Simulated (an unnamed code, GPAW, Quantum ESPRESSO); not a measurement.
# Simulated XPS, UPS and emission spectra of NaScSe2, part 8 of 9

Wanted: projected DOS of NaScSe2, weighted into photoemission and X-ray emission spectra, at several levels of theory.

unnamed code, Quantum ESPRESSO 7.5 and GPAW 26.7.0; DFT, PBE, plane-wave PAW, default files, scalar-relativistic (the session's first sound run).

So far. Step 6 (Quantum ESPRESSO: self-consistent run): At this level the gap is 1.26 eV on the k-mesh of the self-consistent run, which can miss the band edges. Step 9 (Quantum ESPRESSO: bands): On this path the gap is indirect, 1.26 eV, with the valence top at Γ and the conduction bottom at F. The least direct gap is 1.93 eV.

## 11. GPAW with atomic orbitals

This step: DFT, PBE, PAW datasets of GPAW, numerical atomic orbitals (LCAO), scalar-relativistic (GPAW 26.7.0).

An atomic-orbital basis pays off in large cells; this run shows what it costs in accuracy.

Input file run.py:

```python
import json
import numpy as np
from ase import Atoms
from ase.parallel import paropen
from gpaw import GPAW, PW, FermiDirac, Mixer, MixerDif, setup_paths

atoms = Atoms(['Se', 'Se', 'Sc', 'Na'],
              cell=[[1.95955, 1.131347, 6.90267], [-1.95955, 1.131347, 6.90267], [0.0, -2.262693, 6.90267]],
              scaled_positions=[[0.76042, 0.76042, 0.76042], [0.23958, 0.23958, 0.23958], [0.5, 0.5, 0.5], [0.0, 0.0, 0.0]],
              pbc=(True, True, True))
params = dict(mode='lcao',
              xc='PBE',
              kpts={'size': (8, 8, 8), 'gamma': True},
              occupations=FermiDirac(0.02),
              nbands=-12,
              maxiter=200,
              txt='gs.txt',
              basis='dzp',
              h=0.2)
atoms.calc = calc = GPAW(**params)
atoms.get_potential_energy()
ef = calc.get_fermi_level()
nk, ns = len(calc.get_ibz_k_points()), calc.get_number_of_spins()
out = dict(free=atoms.get_potential_energy(force_consistent=True), ef=ef, nel=calc.get_number_of_electrons(), cell=atoms.cell[:], frac=atoms.get_scaled_positions(wrap=False),
           eig=[[calc.get_eigenvalues(k, s) for k in range(nk)] for s in range(ns)], forces=atoms.get_forces(apply_constraint=False))
dense = calc.fixed_density(kpts={'size': (12, 12, 12), 'gamma': True}, txt='dos.txt')
out['eig_dense'] = [[dense.get_eigenvalues(k, s) for k in range(len(dense.get_ibz_k_points()))] for s in range(ns)]
dos = dense.dos(shift_fermi_level=False)
e = ef + np.arange(-28, 12, 0.05)
out['e'], out['dos'] = e - ef, dos.raw_dos(e, width=0.1)
kpts = [[0.0, 0.0, 0.0], [0.041667, 0.041667, 0.041667], [0.083333, 0.083333, 0.083333], [0.125, 0.125, 0.125], ..., [0.0, 0.0, 0.0]]  # list cut here
bands = calc.fixed_density(kpts=kpts, symmetry='off', txt='bands.txt')
out['band_e'] = [[bands.get_eigenvalues(k, s) for k in range(len(kpts))] for s in range(ns)]
with paropen('out.json', 'w') as f:
    json.dump(out, f, default=lambda a: a.tolist())
```

Run with:

```sh
> OMP_NUM_THREADS=1 mpirun -n 2 gpaw python run.py > run.log
```

What it wrote:

```text
__  _  _
 | _ |_)|_||  |
 |__||  | ||/\| - 26.7.0

units:  Angstrom and eV
cores:  2
OpenMP: True

Versions:

Paths:

Git-hashes:

OMP_NUM_THREADS: 1

Environment variables:
  GPAW_CPUPY:          False
  GPAW_DEBUG:          False
  GPAW_MPI_BACKEND:    cgpaw
  GPAW_MPI_OPTIONS:    None
  GPAW_NO_C_EXTENSION: False
  GPAW_NO_GPU_MPI:     False
  GPAW_TRACE:          False
  GPAW_USE_GPUS:       False

Input parameters:
  mode=LCAO(),
  basis={'default': 'dzp'},
  h=0.2,
  kpts=MonkhorstPack(size=(8, 8, 8), gamma=True),
  maxiter=200,
  nbands=-12,
  occupations=Occupations(name='fermi-dirac', width=0.02, fixmagmom=False),
  xc=XC(name='PBE')

       Se

       Sc

       Se

       Na

Atoms  # Å, Bohr magnetons
|   | symbol |         x |        y |         z |    initial magnetic moments |
|---|--------|-----------|----------|-----------|-----------------------------|
| 0 |     Se | -0.000000 | 0.000001 | 15.746785 | ( 0.0000,  0.0000,  0.0000) |
| 1 |     Se | -0.000000 | 0.000000 |  4.961225 | ( 0.0000,  0.0000,  0.0000) |
| 2 |     Sc |  0.000000 | 0.000001 | 10.354005 | ( 0.0000,  0.0000,  0.0000) |
| 3 |     Na |  0.000000 | 0.000000 |  0.000000 | ( 0.0000,  0.0000,  0.0000) |

Unit cell  # Å
| periodic |         x |         y |        z |  lengths |    angles |
|----------|-----------|-----------|----------|----------|-----------|
|      yes |  1.959550 |  1.131347 | 6.902670 | 7.264065 | 31.299904 |
|      yes | -1.959550 |  1.131347 | 6.902670 | 7.264065 | 31.299904 |
|      yes |  0.000000 | -2.262693 | 6.902670 | 7.264064 | 31.299905 |

Number of symmetries: 4
Symmetry operations  # r_c * U_cc + t_c -> r_c
|   | kind |            matrix            |
|---|------|------------------------------|
| 0 |  E   |  1, 0, 0,  0, 1, 0,  0, 0, 1 |
| 1 |  σ   |  0, 1, 0,  1, 0, 0,  0, 0, 1 |
| 2 |  C2  |  0,-1, 0, -1, 0, 0,  0, 0,-1 |
| 3 |  i   | -1, 0, 0,  0,-1, 0,  0, 0,-1 |

BZ-sampling:
  Number of BZ points: 512
  Number of IBZ points: 150

  Monkhorst-Pack size: [8, 8, 8]
  Monkhorst-Pack shift: [0.0625, 0.0625, 0.0625]

K-points  # in reciprocal-cell coordinates
|     |                                coordinates |     weight |
|-----|--------------------------------------------|------------|
|   0 | (  0.00000000,   0.00000000,   0.00000000) | 0.00195312 |
|   1 | (  0.00000000,   0.00000000,   0.12500000) | 0.00390625 |
|   2 | (  0.00000000,   0.00000000,   0.25000000) | 0.00390625 |
|   3 | (  0.00000000,   0.00000000,   0.37500000) | 0.00390625 |
|   4 | (  0.00000000,   0.00000000,   0.50000000) | 0.00195312 |
|   5 | (  0.12500000,  -0.12500000,   0.00000000) | 0.00390625 |
|   6 | (  0.12500000,  -0.12500000,   0.12500000) | 0.00781250 |
|   7 | (  0.12500000,  -0.12500000,   0.25000000) | 0.00781250 |
|   8 | (  0.12500000,  -0.12500000,   0.37500000) | 0.00781250 |
|   9 | (  0.12500000,  -0.12500000,   0.50000000) | 0.00390625 |
| ... |                                            |            |
| 149 | (  0.50000000,   0.50000000,   0.50000000) | 0.00195312 |

basis functions: 72
Spin-components: 1 (collinear spins)
Bands:           27
Projectors:      21
Spin-degeneracy: 2
Datatype:        <class 'complex'>

  Storage: CPU
  Wave functions: 4_665_600 bytes (2_332_800 per core)

Parallelization:
  kpt:    2
  domain: 1
  band:   1

Density:
  Valence electrons: 30.0
  Components: 1
  Grid points: [16 16 16]
  Charge: 0.0  # |e|

Potential:
  Grid points: [16 16 16]

species:
  Se:
    name:    Selenium
    Z:       34.0
    valence: 6
    core:    28
    charge:  0.0  # [|e|]
    file:    Se.PBE.gz
    compensation charges:
      type: gauss
      rc: 0.27  # [Å]
      lmax: 2
    cutoffs:
      filter: 1.77  # [Å]
      core: 2.67  # [Å]
    projectors
    | kind |    occ | energy [eV] | rcut [Å] |
    |------|--------|-------------|----------|
    |   4s |  2.000 |     -17.277 |    0.847 |
    |   4p |  4.000 |      -6.512 |    1.005 |
    |    s |        |       9.935 |    0.847 |
    |    p |        |      20.699 |    1.005 |
    |    d |        |       0.000 |    0.847 |

    LCAO basis set for Se:
      Name: dzp
      File: Se.dzp.basis.gz
      Number of radial functions: 5
      Number of spherical harmonics: 13
        l=0, rc=5.7344 Bohr: 4s-sz confined orbital
        l=1, rc=7.2656 Bohr: 4p-sz confined orbital
        l=0, rc=3.1875 Bohr: 4s-dz split-valence wave
        l=1, rc=4.2188 Bohr: 4p-dz split-valence wave
        l=2, rc=7.2656 Bohr: d-type Gaussian polarization
      Number of RI-basis functions 0

  Sc:
    name:    Scandium
    Z:       21.0
    valence: 11
    core:    10
    charge:  0.0  # [|e|]
    file:    Sc.PBE.gz
    compensation charges:
      type: gauss
      rc: 0.39  # [Å]
      lmax: 2
    cutoffs:
      filter: 2.14  # [Å]
      core: 1.08  # [Å]
    projectors
    | kind |    occ | energy [eV] | rcut [Å] |
    |------|--------|-------------|----------|
    |   3s |  2.000 |     -55.031 |    1.228 |
    |   4s |  2.000 |      -4.183 |    1.228 |
    |   3p |  6.000 |     -33.625 |    1.281 |
    |   4p |  0.000 |      -1.467 |    1.281 |
    |   3d |  1.000 |      -3.233 |    1.196 |
    |    d |        |      23.979 |    1.196 |

    LCAO basis set for Sc:
      Name: dzp
      File: Sc.dzp.basis.gz
      Number of radial functions: 11
      Number of spherical harmonics: 29
        l=0, rc=3.6250 Bohr: 3s-sz confined orbital
        l=0, rc=10.2500 Bohr: 4s-sz confined orbital
        l=1, rc=4.1406 Bohr: 3p-sz confined orbital
        l=1, rc=13.3438 Bohr: 4p-sz confined orbital
        l=2, rc=7.4062 Bohr: 3d-sz confined orbital
        l=0, rc=2.1719 Bohr: 3s-dz split-valence wave
        l=0, rc=6.2812 Bohr: 4s-dz split-valence wave
        l=1, rc=2.5938 Bohr: 3p-dz split-valence wave
        l=1, rc=8.2500 Bohr: 4p-dz split-valence wave
        l=2, rc=4.3906 Bohr: 3d-dz split-valence wave
        l=1, rc=10.2500 Bohr: p-type Gaussian polarization
      Number of RI-basis functions 0

  Na:
    name:    Sodium
    Z:       11.0
    valence: 7
    core:    4
    charge:  0.0  # [|e|]
    file:    Na.PBE.gz
    compensation charges:
      type: gauss
      rc: 0.37  # [Å]
      lmax: 2
    cutoffs:
      filter: 2.17  # [Å]
      core: 2.59  # [Å]
    projectors
    | kind |    occ | energy [eV] | rcut [Å] |
    |------|--------|-------------|----------|
    |   3s |  1.000 |      -2.744 |    1.201 |
    |   2p |  6.000 |     -28.672 |    1.217 |
    |   3p |  0.000 |      -0.743 |    1.217 |
    |    s |        |      24.468 |    1.201 |
    |    d |        |       0.000 |    1.238 |

[...]
Spin-components: 1 (collinear spins)
Bands:           27
Projectors:      21
Spin-degeneracy: 2
Datatype:        <class 'complex'>

  Storage: CPU
  Wave functions: 4_665_600 bytes (2_332_800 per core)

Parallelization:
  kpt:    2
  domain: 1
  band:   1

Density:
  Valence electrons: 30.0
  Components: 1
  Grid points: [16 16 16]
  Charge: 0.0  # |e|

Potential:
  Grid points: [16 16 16]

species:
  Se:
    name:    Selenium
    Z:       34.0
    valence: 6
    core:    28
    charge:  0.0  # [|e|]
    file:    Se.PBE.gz
    compensation charges:
      type: gauss
      rc: 0.27  # [Å]
      lmax: 2
    cutoffs:
      filter: 1.77  # [Å]
      core: 2.67  # [Å]
    projectors
    | kind |    occ | energy [eV] | rcut [Å] |
    |------|--------|-------------|----------|
    |   4s |  2.000 |     -17.277 |    0.847 |
    |   4p |  4.000 |      -6.512 |    1.005 |
    |    s |        |       9.935 |    0.847 |
    |    p |        |      20.699 |    1.005 |
    |    d |        |       0.000 |    0.847 |

    LCAO basis set for Se:
      Name: dzp
      File: Se.dzp.basis.gz
      Number of radial functions: 5
      Number of spherical harmonics: 13
        l=0, rc=5.7344 Bohr: 4s-sz confined orbital
        l=1, rc=7.2656 Bohr: 4p-sz confined orbital
        l=0, rc=3.1875 Bohr: 4s-dz split-valence wave
        l=1, rc=4.2188 Bohr: 4p-dz split-valence wave
        l=2, rc=7.2656 Bohr: d-type Gaussian polarization
      Number of RI-basis functions 0

  Sc:
    name:    Scandium
    Z:       21.0
    valence: 11
    core:    10
    charge:  0.0  # [|e|]
    file:    Sc.PBE.gz
    compensation charges:
      type: gauss
      rc: 0.39  # [Å]
      lmax: 2
    cutoffs:
      filter: 2.14  # [Å]
      core: 1.08  # [Å]
    projectors
    | kind |    occ | energy [eV] | rcut [Å] |
    |------|--------|-------------|----------|
    |   3s |  2.000 |     -55.031 |    1.228 |
    |   4s |  2.000 |      -4.183 |    1.228 |
    |   3p |  6.000 |     -33.625 |    1.281 |
    |   4p |  0.000 |      -1.467 |    1.281 |
    |   3d |  1.000 |      -3.233 |    1.196 |
    |    d |        |      23.979 |    1.196 |

    LCAO basis set for Sc:
      Name: dzp
      File: Sc.dzp.basis.gz
      Number of radial functions: 11
      Number of spherical harmonics: 29
        l=0, rc=3.6250 Bohr: 3s-sz confined orbital
        l=0, rc=10.2500 Bohr: 4s-sz confined orbital
        l=1, rc=4.1406 Bohr: 3p-sz confined orbital
        l=1, rc=13.3438 Bohr: 4p-sz confined orbital
        l=2, rc=7.4062 Bohr: 3d-sz confined orbital
        l=0, rc=2.1719 Bohr: 3s-dz split-valence wave
        l=0, rc=6.2812 Bohr: 4s-dz split-valence wave
        l=1, rc=2.5938 Bohr: 3p-dz split-valence wave
        l=1, rc=8.2500 Bohr: 4p-dz split-valence wave
        l=2, rc=4.3906 Bohr: 3d-dz split-valence wave
        l=1, rc=10.2500 Bohr: p-type Gaussian polarization
      Number of RI-basis functions 0

  Na:
    name:    Sodium
    Z:       11.0
    valence: 7
    core:    4
    charge:  0.0  # [|e|]
    file:    Na.PBE.gz
    compensation charges:
      type: gauss
      rc: 0.37  # [Å]
      lmax: 2
    cutoffs:
      filter: 2.17  # [Å]
      core: 2.59  # [Å]
    projectors
    | kind |    occ | energy [eV] | rcut [Å] |
    |------|--------|-------------|----------|
    |   3s |  1.000 |      -2.744 |    1.201 |
    |   2p |  6.000 |     -28.672 |    1.217 |
    |   3p |  0.000 |      -0.743 |    1.217 |
    |    s |        |      24.468 |    1.201 |
    |    d |        |       0.000 |    1.238 |

    LCAO basis set for Na:
      Name: dzp
      File: Na.dzp.basis.gz
      Number of radial functions: 7
      Number of spherical harmonics: 17
        l=0, rc=11.4062 Bohr: 3s-sz confined orbital
        l=1, rc=3.6719 Bohr: 2p-sz confined orbital
        l=1, rc=15.9375 Bohr: 3p-sz confined orbital
        l=0, rc=6.9531 Bohr: 3s-dz split-valence wave
        l=1, rc=2.4219 Bohr: 2p-dz split-valence wave
        l=1, rc=10.0469 Bohr: 3p-dz split-valence wave
        l=1, rc=11.4062 Bohr: p-type Gaussian polarization
      Number of RI-basis functions 0

Reference energy: -157414.557879  # eV

eigensolver:
  <gpaw.new.lcao.eigensolver.LCAOEigensolver object at 0x5d542b739280>
density mixing:
  MSR1-Mixer
  Pratt-step length: 0.05
  Maximum mixing coefficient: 0.75
  Old densities: 10
  SVD Regularization: 0.005
  Good broyden scale: 1.0
  Trust region scale: 1.0
  Backstep threshold: 4.0
  History deletion threshold: 6.0
  Fourier metric: weight=20.0, sigma=0.015

occupation numbers:
  Fermi-Dirac:
    width: 0.0200  # eV

FastPoissonSolver using
    Stencil: 12*3+1=37 point O(h^6) finite-difference Laplacian
    FFT axes: [np.int64(0), np.int64(1), np.int64(2)]
    FST axes: []

xc functional:
  name: PBE with 2 nearest neighbor stencil
interpolation: tri-quintic # 5. degree polynomial

convergence criteria:
- Maximum [total energy] change in last 3 cyles: 0.0005 eV / valence electron
- Maximum integral of absolute [dens]ity change: 0.0001 electrons / valence electron
- Maximum integral of absolute [eigenst]ate change: 4e-08 eV^2 / valence electron
maximum number of iterations: 200

SCF iterations
|iter     |      energy | eigst |  dens |
|---------|-------------|-------|-------|
|iter:   1|  -15.243081 |      c|       |
|iter:   2|  -15.228623 |      c| -1.37 |
|iter:   3|  -15.198143 |      c| -1.40 |
|iter:   4|  -15.209743 |      c| -2.00 |
|iter:   5|  -15.196840c|      c| -2.10 |
|iter:   6|  -15.196921c|      c| -2.79 |
|iter:   7|  -15.196916c|      c| -3.62 |
|iter:   8|  -15.196916c|      c| -4.28c|

Converged in 8 steps
Energy contributions relative to reference atoms: (reference = -157414.557879)

Energy contributions:
  Kinetic:          36.125636
  Coulomb:         -34.551657
  Zero:              2.302761
  External:          0.000000
  Xc:              -19.073657
  Entropy:          -0.000000
  Spinorbit:         0.000000
  ----------------------------
  Free energy:     -15.196916
  Extrapolated:    -15.196916

dipole moment: (0.000000, -0.000001, -19.316231)  # |e|*Ang

Fermi level: 4.852
Eigenvalues  # (at kpt = [0.000, 0.000, 0.000])
| band index |      eig [eV] | occ [0-2] |
|------------|---------------|-----------|
|          0 |       -45.365 |     2.000 |
|        ... |               |           |
|          7 |        -8.286 |     2.000 |
|          8 |        -7.399 |     2.000 |
|          9 |         0.137 |     2.000 |
|         10 |         2.568 |     2.000 |
|         11 |         2.568 |     2.000 |
|         12 |         3.676 |     2.000 |
|         13 |         4.351 |     2.000 |
|         14 |         4.351 |     2.000 |
|         15 |         6.208 |     0.000 |
|         16 |         6.208 |     0.000 |
|         17 |         6.460 |     0.000 |
|         18 |         7.815 |     0.000 |
|         19 |         8.292 |     0.000 |
|         20 |         8.292 |     0.000 |
|         21 |         9.162 |     0.000 |
|         22 |        12.502 |     0.000 |
|        ... |               |           |
|         26 |        16.700 |     0.000 |

Gap: 1.259 eV
Transition (v -> c):
  (s=0, k=0, n=14, [0.00, 0.00, 0.00]) -> (s=0, k=120, n=15, [0.50, 0.00, 0.50])
Direct/indirect transitions are different
Direct gap: 1.857 eV
Transition at: (s=0, k=0, n=14, [0.00, 0.00, 0.00])

Forces  # eV/Ang
|       x |        y |        z |
|---------|----------|----------|
| 0.00000 |  0.00002 | -0.15831 |  # Se   0
| 0.00000 | -0.00002 |  0.15831 |  # Se   1
| 0.00000 |  0.00000 |  0.00000 |  # Sc   2
| 0.00000 |  0.00000 |  0.00000 |  # Na   3

  Init:     4.107  # ╸

Max RSS: 526.812  # MiB
```

Hardware: 2 MPI ranks of Arm Neoverse V1, shared host.

Numbers from this step:

```
free energy                  : -15.20 eV
Fermi energy                 : 4.852 eV
gap on the path              : 1.252 eV
least direct gap on the path : 1.857 eV
gap from the DOS mesh        : 1.259 eV
```

The electronic bands at the labelled points (eV, zero at the valence-band maximum; v1 is the highest filled band, c1 the lowest empty one):

| point | v4 | v3 | v2 | v1 | c1 | c2 | c3 | c4 |
| --- | --- | --- | --- | --- | --- | --- | --- | --- |
| Γ | -1.78 | -0.68 | 0.00 | 0.00 | 1.86 | 1.86 | 2.11 | 3.46 |
| T | -1.75 | -1.75 | -0.09 | -0.09 | 1.85 | 1.85 | 2.21 | 4.01 |
| H2 | -2.94 | -2.27 | -1.89 | -1.72 | 2.21 | 2.53 | 2.68 | 3.53 |
| jump to H0 | -2.94 | -2.27 | -1.89 | -1.72 | 2.21 | 2.53 | 2.68 | 3.53 |
| L | -2.40 | -1.98 | -1.77 | -1.19 | 1.45 | 2.69 | 2.85 | 3.90 |
| Γ | -1.78 | -0.68 | 0.00 | 0.00 | 1.86 | 1.86 | 2.11 | 3.46 |
| S0 | -3.13 | -2.25 | -1.91 | -1.75 | 2.23 | 2.59 | 2.64 | 3.49 |
| jump to S2 | -3.13 | -2.25 | -1.91 | -1.75 | 2.23 | 2.59 | 2.64 | 3.49 |
| F | -1.86 | -1.70 | -1.65 | -1.29 | 1.26 | 2.69 | 2.86 | 4.10 |
| Γ | -1.78 | -0.68 | 0.00 | 0.00 | 1.86 | 1.86 | 2.11 | 3.46 |

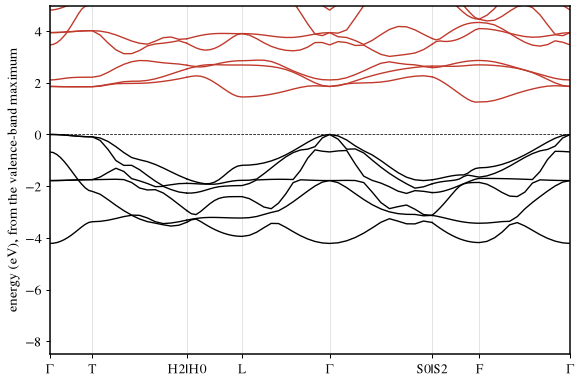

Electronic bands along the path; lines of filled and empty bands in two colours.

(Continued in part 9 of 9.)

[Logs are printed without paths, hosts, clocks, repeated set-up lines and the standing remarks that a program may print on its own settings, such as how far it seeks lower states.]

[Hosts, paths, dates, database ids (printed as entryN), source tags and the programs' standing remarks are cut or masked in the printed files.]

[Maps of the electrostatic potential energy from the unnamed code leave out the sawtooth potential of an applied field or a dipole correction, so their vacuum need not be flat; work functions include it.]

[Peak lists hold at most the 14 tallest peaks of each spectrum; further lines can be left out.]
